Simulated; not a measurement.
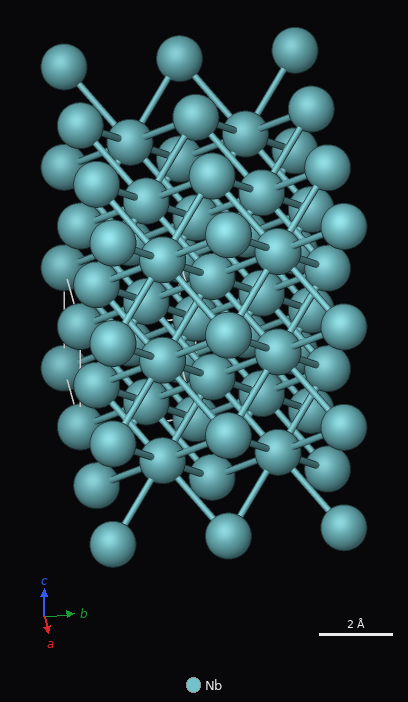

The structure (ball-and-stick view of the cell 2 times as large as that of the calculation, set on its symmetry axes, repeated 3 × 2 × 3, seen at an oblique angle).

Single-point calculation of Nb

Nb (Im-3m, 1 atom in the cell), computed with DFT, PBE, plane waves, PAW, no spin polarisation.

The structure derives from an entry of the Crystallography Open Database.

## The input
```yaml
crystal:
  lattice:
    - [-1.6061960159, 1.6061960159, 1.6061960159]
    - [1.6061960159, -1.6061960159, 1.6061960159]
    - [1.6061960159, 1.6061960159, -1.6061960159]
  atoms:
    - { symbol: Nb, position: [0.0, 0.0, 0.0] }
basis:
  ecutwfc: 240.0
kpoints:
  mp_grid: { grid: [20, 20, 20] }
hamiltonian:
  xc: pbe
scf:
  occupations: { method: fermi_dirac, width: 0.15 }
output:
  forces: true
  stress: true
  eigenvalues: true
  write_density: true
  write_potential: true
  elf: true
  volumetric_format: npy
```

Machine: 1 thread of Arm Neoverse V2, 24 GiB of memory available, shared host.

Launch command:
```bash
dft run input.yaml --threads 1 --pin off --max-ram 2560MiB --backend cpu --events-out ev --progress --plain --runs-dir out
```

## Output
```
Warning: basis.ecutwfc = 240 eV is below the records' recommended 420 eV, and the density's cutoff is lower with it unless basis.ecutrho_ratio is high enough to keep the records' density cutoff: compare with a run at a higher cutoff
Engine: dft, aarch64-unknown-linux-gnu
Pseudopotentials: kind: paw
Pseudopotential: Nb, paw, valence charge 13, recommended cutoff 420 eV (normal), Nb.paw
Functional definition: PBE
  parameter kappa = 0.804
  parameter beta = 0.06672455060314922
  exchange = pbe_x(kappa = kappa, mu = beta*pi^2/3)
  correlation = pbe_c(beta = beta)
Crystal: 1 atoms, lattice volume = 16.575 Å³
Basis set: ecut = 240 eV, 141 PW (Γ), exchange–correlation on 30×30×30 points (8 copies of the dense FFT grid, shifted against one another)
Bands: 11, of which v1, the nominal top of the filled ones, is band 7 counted from 1 (6 counted from 0)
Symmetry: 48 space group operations
Space group: Im-3m (ITA 229), of the structure as read, at distance tolerance 2.5e-5 Å
k-points: 256 of 8000
Non-local potential: Nb, projectors of the file, l = 0: 3, l = 1: 2, l = 2: 2, l = 3: 1
PAW form: soft (Blöchl's): semilocal exchange-correlation on the pseudo side does not see the compensation charge
PAW one-centre angular grid: Nb, 590 points (default); XC on 64 Gauss nodes
Initial density: superposition of atomic densities (neutral atoms: chi_scale 0, normalization atom), corrected by the library's trained network
Initial wavefunctions: pseudopotential atomic-orbital guess
Functional: x = pbe(κ = 0.804, μ = 0.2195149727645171), c = pbe(β = 0.06672455060314922)
SCF iter   1: F=—  HF=-4551.766931 eV  |F-HF|=—  |Δ(HF+E_count)|=         —  Δρ=2.07e-2  dr2=2.58e-2  ethr=1.77e-3  ⟨swp⟩=5.0  Hψ=15054  notcnv=0
preconditioner: auto → none  [metal: Δε(μ)=0.013 eV  Ē_g=8.314 eV  σ=0.150 eV  W_gap=0.02  n_scr=0 (ndim 8)  ℏωp=20.4 eV  f_vac=0.000  D(μ)=1.26/eV (n_scr^D=12)]
SCF iter   2: F=—  HF=-4551.758372 eV  |F-HF|=—  |Δ(HF+E_count)|=   8.56e-3  Δρ=8.14e-3  dr2=2.34e-3  ethr=1.99e-4  ⟨swp⟩=2.2  Hψ=6524  notcnv=0
SCF iter   3: F=—  HF=-4551.758489 eV  |F-HF|=—  |Δ(HF+E_count)|=   1.17e-4  Δρ=2.38e-3  dr2=1.89e-4  ethr=1.80e-5  ⟨swp⟩=1.0  Hψ=2810  notcnv=0
SCF iter   4: F=—  HF=-4551.758544 eV  |F-HF|=—  |Δ(HF+E_count)|=   5.53e-5  Δρ=1.21e-4  dr2=8.80e-7  ethr=1.45e-6  ⟨swp⟩=1.8  Hψ=3478  notcnv=0
SCF iter   5: F=—  HF=-4551.758528 eV  |F-HF|=—  |Δ(HF+E_count)|=   1.61e-5  Δρ=5.96e-6  dr2=4.92e-9  ethr=6.77e-9  ⟨swp⟩=2.0  Hψ=4393  notcnv=0
SCF iter   6: F=-4551.758528 eV  HF=-4551.758528 eV  |F-HF|=3.64e-12  |Δ(HF+E_count)|=   1.89e-9  Δρ=3.21e-7  dr2=4.79e-12  ethr=3.79e-11  ⟨swp⟩=4.0  Hψ=13008  notcnv=0
SCF 1 converged in 6 iterations: F = -4551.758528 eV  dr2 = 4.79e-12
  greatest PAW one-centre occupation: 1.004 electrons in one spin orbital (limit 2), on the Nb atom at site 0 (counted from 0), in its partial waves of l = 1
SCF converged after 6 iterations
Free energy (F): -4551.758528 eV
Harris-Foulkes:  -4551.758528 eV  (|F-HF|=3.64e-12)
Internal energy: -4551.666628 eV  (E = F + TS)
E sigma→0 (E₀):  -4551.712578 eV
Entropy (-TS):   -0.091900 eV (-91.900 meV/atom)
Fermi energy:    19.639991 eV
--- Per-component energies (eV) ---
  E_band       = -44.583061
  E_kinetic    = 398.412355
  E_local      = -642.118345  (includes V_loc(G=0)·N_el)
  E_nonlocal   = 119.474297
  E_hartree    = 200.940279
  E_xc         = -176.809663
  E_vxc        = -214.720646  (∫ρ·V_xc dr)
  E_paw        = -3073.119175  (= ΣΔE_a)
  E_vpaw       = -107.511324  (= ΣTr[D̂ρ^β])
  E_aug_tail   = 0.000026  (compensation charges beyond the density's cutoff)
  E_ewald      = -1378.446403
  E_smearing   = -0.091900  (= −TS)
  E_closure    = 0.000000  (closes the sum)
  Σ components = -4551.758528   (vs F -4551.758528, Δ=0.00e0)
--- Forces (eV/Å), atoms counted from 1 ---
  atom   1  Nb    -0.00000000     0.00000000    -0.00000000
  max |Σ_I F_I| component: 2.67e-32 eV/Å
--- Stress (GPa, compression-positive) ---
       19.516359      -0.000000       0.000000
        0.000000      19.516359      -0.000000
       -0.000000      -0.000000      19.516359
  P = ⅓ Tr σ = 19.5164 GPa (195.164 kbar)
--- Band table (eV; the first three rows and the last of 256) ---
  k-point 0: bands = ["-34.8600", "-9.9017", "-9.9017", "-9.9017", "13.5306", "19.8929", "19.8929", "19.8929", "23.1134", "23.1134", "34.0056"]
  k-point 1: bands = ["-34.8519", "-9.9468", "-9.9151", "-9.9013", "13.6453", "19.8208", "19.8775", "20.0029", "22.9943", "23.1135", "34.1054"]
  k-point 2: bands = ["-34.8282", "-10.0708", "-9.9536", "-9.8951", "13.9767", "19.6193", "19.8150", "20.3297", "22.7321", "23.1411", "34.3701"]
  k-point 255: bands = ["-34.2840", "-11.0344", "-11.0344", "-11.0344", "15.3845", "15.3845", "25.8819", "25.8819", "25.8819", "29.6255", "29.6255"]
```

## Summary

- outcome: converged
- space group (tolerance 0.01 Å): Im-3m (229)
- electrons treated: 13
- free energy: −4551.7585 eV
- Fermi energy: 19.640 eV
- gap on the k-point mesh: none (metallic)
- pressure: 19.52 GPa
- largest force (length of the vector): under 0.001 eV/Å
- wall time: 1.6 s
- peak memory: 0.27 GiB

Settings chosen away from the usual ones: volume x 0.91. These settings are looser than, or depart from, a standard set-up, so the numbers are not reference values for this system. Results for this metal are sensitive to the k-point mesh. Warnings of the run: the cutoff is below the recommended one.
